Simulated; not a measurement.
The vibrational modes at Γ computed for PbS (Galena, Fm-3m), space group Fm-3m.

Method: DFT r2SCAN, scalar-relativistic, plane waves, PAW; PAW set soft_1. Settings: cutoff 500 eV, 12×12×12 k-mesh, fixed occupations, PAW set soft 1. The program's warnings: field response mesh resolution. With the field response the log warns that the k mesh is coarse for the force constants too, so the frequencies may not be converged. Spin-orbit coupling is left out, which can matter for the heavy elements here.

The database entry behind the starting cell differs from later determinations by our own check (about 0.1 % short), so it need not match the best structure at ambient conditions.

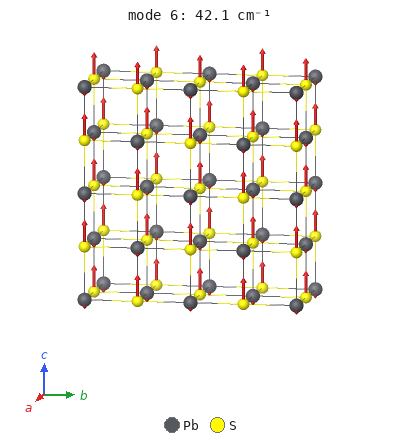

Displacement patterns of mode 6 at Γ; arrows are exaggerated. 1×2×2 conventional cells are drawn. Some periodic images of atoms are drawn too.

In doubt: the program warns that the response may not be converged on this k-mesh, which bears on the force constants and all frequencies.

What does this show?

The highest mode in this list at Γ, 42.1 cm⁻¹, is mostly motion of S (87 % of the kinetic energy). 2 atoms give 6 modes, of which three are translations at zero and 3 are optical. In the optical mode the centre of mass rests, so S takes the share M(Pb)/(M(S) + M(Pb)) = 87 % of the kinetic energy.

The run (DFPT phonons, r2SCAN, PbS, 2 atoms, k-mesh 12×12×12, cutoff 500 eV) took 45 s on 8 threads of Arm Neoverse V2, shared host.

[Hosts, paths, dates, database ids (printed as entryN), source tags and the programs' standing remarks are cut or masked in the printed files.]
